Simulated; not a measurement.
# [Eu(H2O)6]3+ (EuH12O6 (+3)) (septet): reading failed and doubtful runs

Aim: try 3 inputs for [Eu(H2O)6]3+ (EuH12O6 (+3)) (septet) as typed, read how each ends, and find what has to change.

The runs use an electronic-structure code, Gaussian basis; the settings change from run to run.

## Step 1: The relaxed structure

The structure was relaxed beforehand with r2SCAN-D4/def2-SVP. Eu takes a core potential in def2 sets; no spin-orbit term is included.

19 atoms, charge 3, spin multiplicity 7.

Atoms are counted from 1 here; the program's logs count them from 0.

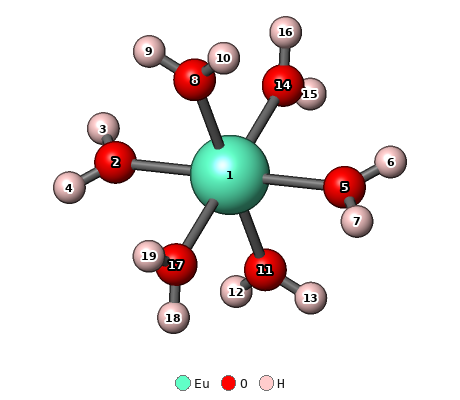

The structure; europium green, oxygen red, hydrogen pink; atoms are numbered from 1 in the order of the file.

## Step 2: Try 1

File in.yaml:

```yaml
crystal:
  periodic: [false, false, false]
  atoms:
    - {symbol: Eu, position_ang: [0.089607, 0.038834, 0.072469]}
    - {symbol: O, position_ang: [0.196117, 0.154237, 2.340269]}
    - {symbol: H, position_ang: [0.215290, 0.898535, 2.856853]}
    - {symbol: H, position_ang: [0.368460, -0.614454, 2.989187]}
    - {symbol: O, position_ang: [-0.166896, -0.138150, -2.327160]}
    - {symbol: H, position_ang: [-0.372240, 0.504523, -2.985068]}
    - {symbol: H, position_ang: [-0.210132, -0.847522, -2.848220]}
    - {symbol: O, position_ang: [2.397804, 0.163752, -0.130389]}
    - {symbol: H, position_ang: [2.986958, 0.323646, 0.642060]}
    - {symbol: H, position_ang: [2.902715, 0.146337, -0.921099]}
    - {symbol: O, position_ang: [-2.237871, -0.065351, 0.262864]}
    - {symbol: H, position_ang: [-2.694196, -0.161991, 0.988164]}
    - {symbol: H, position_ang: [-2.945036, -0.297025, -0.594107]}
    - {symbol: O, position_ang: [-0.133206, 2.200802, -0.234404]}
    - {symbol: H, position_ang: [-0.924460, 2.869442, -0.239319]}
    - {symbol: H, position_ang: [0.421936, 2.998158, -0.267379]}
    - {symbol: O, position_ang: [0.066195, -2.379981, 0.205043]}
    - {symbol: H, position_ang: [-0.532420, -3.034078, 0.366307]}
    - {symbol: H, position_ang: [1.113111, -2.959810, 0.262857]}
basis:
  gaussian: {orbitals: def2-mTZVP}
total_charge: 4
magnetization: {spin_polarized: true, initial_magnetization: 1}
hamiltonian: {xc: {name: wB97X-V}}
scf: {omitted_lower_state_checks: [starts]}
output: {forces: true}
```

Command:

```bash
> dft run in.yaml --threads 4 --pin off --events-out ev --progress --plain --max-ram 6963MiB
```

Output:

```text
Functional definition: wB97X-V
  name "wB97X-V"
  cite "Mardirossian & Head-Gordon, Phys. Chem. Chem. Phys. 16, 9904 (2014) doi:10.1039/C3CP54374A"
  cite "Becke, J. Chem. Phys. 107, 8554 (1997) doi:10.1063/1.475007"
  cite "Vydrov & Van Voorhis, J. Chem. Phys. 133, 244103 (2010) doi:10.1063/1.3521275"
  parameter omega = 0.3/bohr
  parameter cx = 0.167
  parameter cx1 = 0.603
  parameter cx2 = 1.194
  parameter css0 = 0.556
  parameter css1 = -0.257
  parameter cos0 = 1.219
  parameter cos1 = -1.850
  parameter b = 6.0
  parameter c = 0.01
  exchange = spin_sum(e_x_unif_sr(omega)*poly(b97_u_x, 1 - cx, cx1, cx2)) + cx*exact_x_sr(omega) + exact_x_lr(omega)
  correlation = spin_sum(e_c_pw_same_spin*poly(b97_u_same, css0, css1))
      + integral(e_c_pw_opposite_spin*poly(b97_u_opposite, cos0, cos1)) + vv10(b, c)
these checks for a lower state are left out or cut short: starts
basis functions trapped inside cores are left out: 1
2218 factors; their error is unknown
634 factors; integrals over basis functions are off by at most 9.9e-6 eV
mean field evaluation 1: about -31688.1852 eV, gradient 1.4e2 eV
mean field evaluation 2: about -30631.2703 eV, gradient 7.6e2 eV
mean field evaluation 4: about -31746.2477 eV, gradient 1.7e1 eV
mean field evaluation 8: about -31747.1437 eV, gradient 2.3e0 eV
mean field evaluation 16: about -31750.0588 eV, gradient 5.6e0 eV
mean field evaluation 32: about -31750.6531 eV, gradient 2.0e-1 eV
mean field evaluation 64: about -31750.6670 eV, gradient 1.5e-5 eV
Error: SIGTERM received: run cancelled behind 72 evaluations of the mean field
```

Run time: 16 min. Hardware: 4 threads of Arm Neoverse V2, shared host.

**Diagnosis.** The run was stopped at its time limit, after 72 evaluations of the mean field. It gives no final result. The size of the job: 19 atoms, 249 basis functions. Fix: restart with a longer limit. The input also asks for charge 4 and multiplicity 2, not those of the species named; set them back first. Its coordinates are also moved off the relaxed structure.

## Step 3: Try 2

File in.yaml:

```yaml
crystal:
  periodic: [false, false, false]
  atoms:
    - {symbol: Eu, position_ang: [0.002124, -0.001794, -0.002713]}
    - {symbol: O, position_ang: [0.182708, 0.170499, 2.369511]}
    - {symbol: H, position_ang: [0.213817, 0.989014, 2.906387]}
    - {symbol: H, position_ang: [0.290450, -0.546711, 3.026959]}
    - {symbol: O, position_ang: [-0.180451, -0.169562, -2.375240]}
    - {symbol: H, position_ang: [-0.287226, 0.549370, -3.031072]}
    - {symbol: H, position_ang: [-0.220137, -0.986609, -2.913811]}
    - {symbol: O, position_ang: [2.374407, 0.181284, -0.165185]}
    - {symbol: H, position_ang: [3.028122, 0.294570, 0.554534]}
    - {symbol: H, position_ang: [2.915653, 0.211671, -0.980959]}
    - {symbol: O, position_ang: [-2.371027, -0.180012, 0.159751]}
    - {symbol: H, position_ang: [-2.911652, -0.213115, 0.975596]}
    - {symbol: H, position_ang: [-3.025296, -0.290026, -0.560023]}
    - {symbol: O, position_ang: [-0.165576, 2.370682, -0.184890]}
    - {symbol: H, position_ang: [-0.983442, 2.907902, -0.223553]}
    - {symbol: H, position_ang: [0.552559, 3.027368, -0.291947]}
    - {symbol: O, position_ang: [0.163257, -2.373542, 0.195405]}
    - {symbol: H, position_ang: [-0.557296, -3.026686, 0.307432]}
    - {symbol: H, position_ang: [0.979006, -2.914292, 0.233808]}
basis:
  gaussian: {orbitals: def2-TZVP}
total_charge: 3
magnetization: {spin_polarized: true, initial_magnetization: 14}
hamiltonian: {xc: {name: wB97}}
output: {forces: true}
```

Launched as before.

Output, shortened:

```text
Functional definition: wB97
  name "wB97"
  cite "Chai & Head-Gordon, J. Chem. Phys. 128, 084106 (2008) doi:10.1063/1.2834918"
  cite "Becke, J. Chem. Phys. 107, 8554 (1997) doi:10.1063/1.475007"
[...]
  # The coefficients of nought are those of the uniform gas.
[...]
      + integral(e_c_pw_opposite_spin*poly(b97_u_opposite, 1, cos1, cos2, cos3, cos4))
basis functions trapped inside cores are left out: 1
2225 factors; their error is unknown
662 factors; integrals over basis functions are off by at most 3.6e-5 eV
[...]
mean field -31758.28205840 eV, -1167.0953391093 hartree, gradient 1.8e-5 eV, S^2 56.018729; 6 other end points of the search recorded, 0 dependent functions left out
[...]
reference -31758.28206815 eV, -1167.0953394679 hartree; 53, 39 occupied and 297, 311 virtual orbitals, 2225 factors
Total energy: -31758.28206815 eV, -1167.0953394679 hartree
[...]
Atom 9 at     2.915653     0.211671    -0.980959 Å, force     1.654697     0.034386    -4.142489 eV/Å
Atom 10 at    -2.371027    -0.180012     0.159751 Å, force     0.953529     0.321195     1.294009 eV/Å
Atom 11 at    -2.911652    -0.213115     0.975596 Å, force    -1.855161    -0.043130     3.190990 eV/Å
Atom 12 at    -3.025296    -0.290026    -0.560023 Å, force    -2.242198    -0.421980    -3.830191 eV/Å
Atom 13 at    -0.165576     2.370682    -0.184890 Å, force    -0.111361     1.051505    -0.189806 eV/Å
Atom 14 at    -0.983442     2.907902    -0.223553 Å, force     0.337686    -0.056129     0.032988 eV/Å
Atom 15 at     0.552559     3.027368    -0.291947 Å, force    -0.302262    -0.110191     0.048363 eV/Å
Atom 16 at     0.163257    -2.373542     0.195405 Å, force    -0.212626     2.832256    -0.401091 eV/Å
Atom 17 at    -0.557296    -3.026686     0.307432 Å, force    -4.165434    -3.299904     0.609200 eV/Å
Atom 18 at     0.979006    -2.914292     0.233808 Å, force     4.622072    -2.633660     0.182892 eV/Å
Dipole moment:    -0.111301     0.325188    -0.481180 e Å
```

It took 2.4 min on 4 threads of Arm Neoverse V2, shared host; peak memory 3 GiB.

Diagnosis: It ended without an error, which proves nothing about the input. The spin is set far too high for this molecule. It asks for 14 unpaired electrons; the ground state has 6. Its energy belongs to an excited spin state, not the ground state. To mend it, set initial_magnetization back to that of the ground state.

## Step 4: Try 3

File in.yaml:

```yaml
crystal:
  periodic: [false, false, false]
  atoms:
    - {symbol: Eu, position_ang: [-0.023044, -0.055316, -0.138335]}
    - {symbol: O, position_ang: [0.006857, 0.151473, 2.125316]}
    - {symbol: H, position_ang: [-0.011680, 0.863333, 3.118187]}
    - {symbol: H, position_ang: [0.188743, -0.640235, 3.012018]}
    - {symbol: O, position_ang: [-0.520589, 0.082024, -2.409903]}
    - {symbol: H, position_ang: [-0.172964, 0.667769, -2.964476]}
    - {symbol: H, position_ang: [0.080188, -0.776232, -3.000700]}
    - {symbol: O, position_ang: [2.191278, 0.511262, -0.221057]}
    - {symbol: H, position_ang: [2.737243, 0.364898, 0.576935]}
    - {symbol: H, position_ang: [2.946152, 0.211967, -0.940160]}
    - {symbol: O, position_ang: [-2.109948, -0.174782, 0.101032]}
    - {symbol: H, position_ang: [-3.037445, -0.369795, 0.961548]}
    - {symbol: H, position_ang: [-3.138065, -0.750944, -0.585317]}
    - {symbol: O, position_ang: [-0.238203, 2.367631, -0.181369]}
    - {symbol: H, position_ang: [-1.198548, 2.821959, -0.162070]}
    - {symbol: H, position_ang: [0.642858, 2.721256, -0.167272]}
    - {symbol: O, position_ang: [0.349062, -2.124027, 0.249309]}
    - {symbol: H, position_ang: [-0.690618, -3.076587, 0.066503]}
    - {symbol: H, position_ang: [1.042110, -2.892505, 0.217665]}
basis:
  gaussian: {orbitals: def2-TZVP}
total_charge: 3
magnetization: {spin_polarized: true, initial_magnetization: 6}
hamiltonian: {xc: {name: HF}}
correlation: {method: mp2, frozen_orbitals: {Eu: 0}}
scf: {lower_state_search: off}
output: {forces: true}
```

Same command.

Output:

```text
Functional definition: HF
  name "HF"
  cite "Fock, Z. Phys. 61, 126 (1930) doi:10.1007/BF01340294"
  parent pbe
  exchange = exact_x
  correlation = 0
these checks for a lower state are left out or cut short: starts, cluster_reference, orbital_swaps, neighbouring_geometries, increment
basis functions trapped inside cores are left out: 1
Error: "frozen_orbitals" has no count for O
```

Run time: 0.1 s. Hardware: 4 threads of Arm Neoverse V2, shared host.

Diagnosis: Refused before any calculation. Frozen orbitals are typed for one element alone, and the program wants a count for each. Its coordinates are also moved off the relaxed structure (shortest distance 0.88 Å, against 0.98 Å), and have to be restored too. Fix: leave frozen_orbitals out, or give every element a count that its core really has.

## Step 5: Summary

```
try               level      ended                                                                                    cause     time
  1  wB97X-V/def2-mTZVP    timeout                                                                           the time limit   16 min
  2      wB97/def2-TZVP  converged                                           the spin is set far too high for this molecule  2.4 min
  3       MP2/def2-TZVP    refused  frozen orbitals are typed for one element alone, and the program wants a count for each    0.1 s
```

**Reading.** 1 timeout, 1 converged, 1 refused. A refusal costs next to no computing time. The dangerous case is the input that converges on a wrong geometry, charge, spin, basis or grid: often only a look at the input shows it.
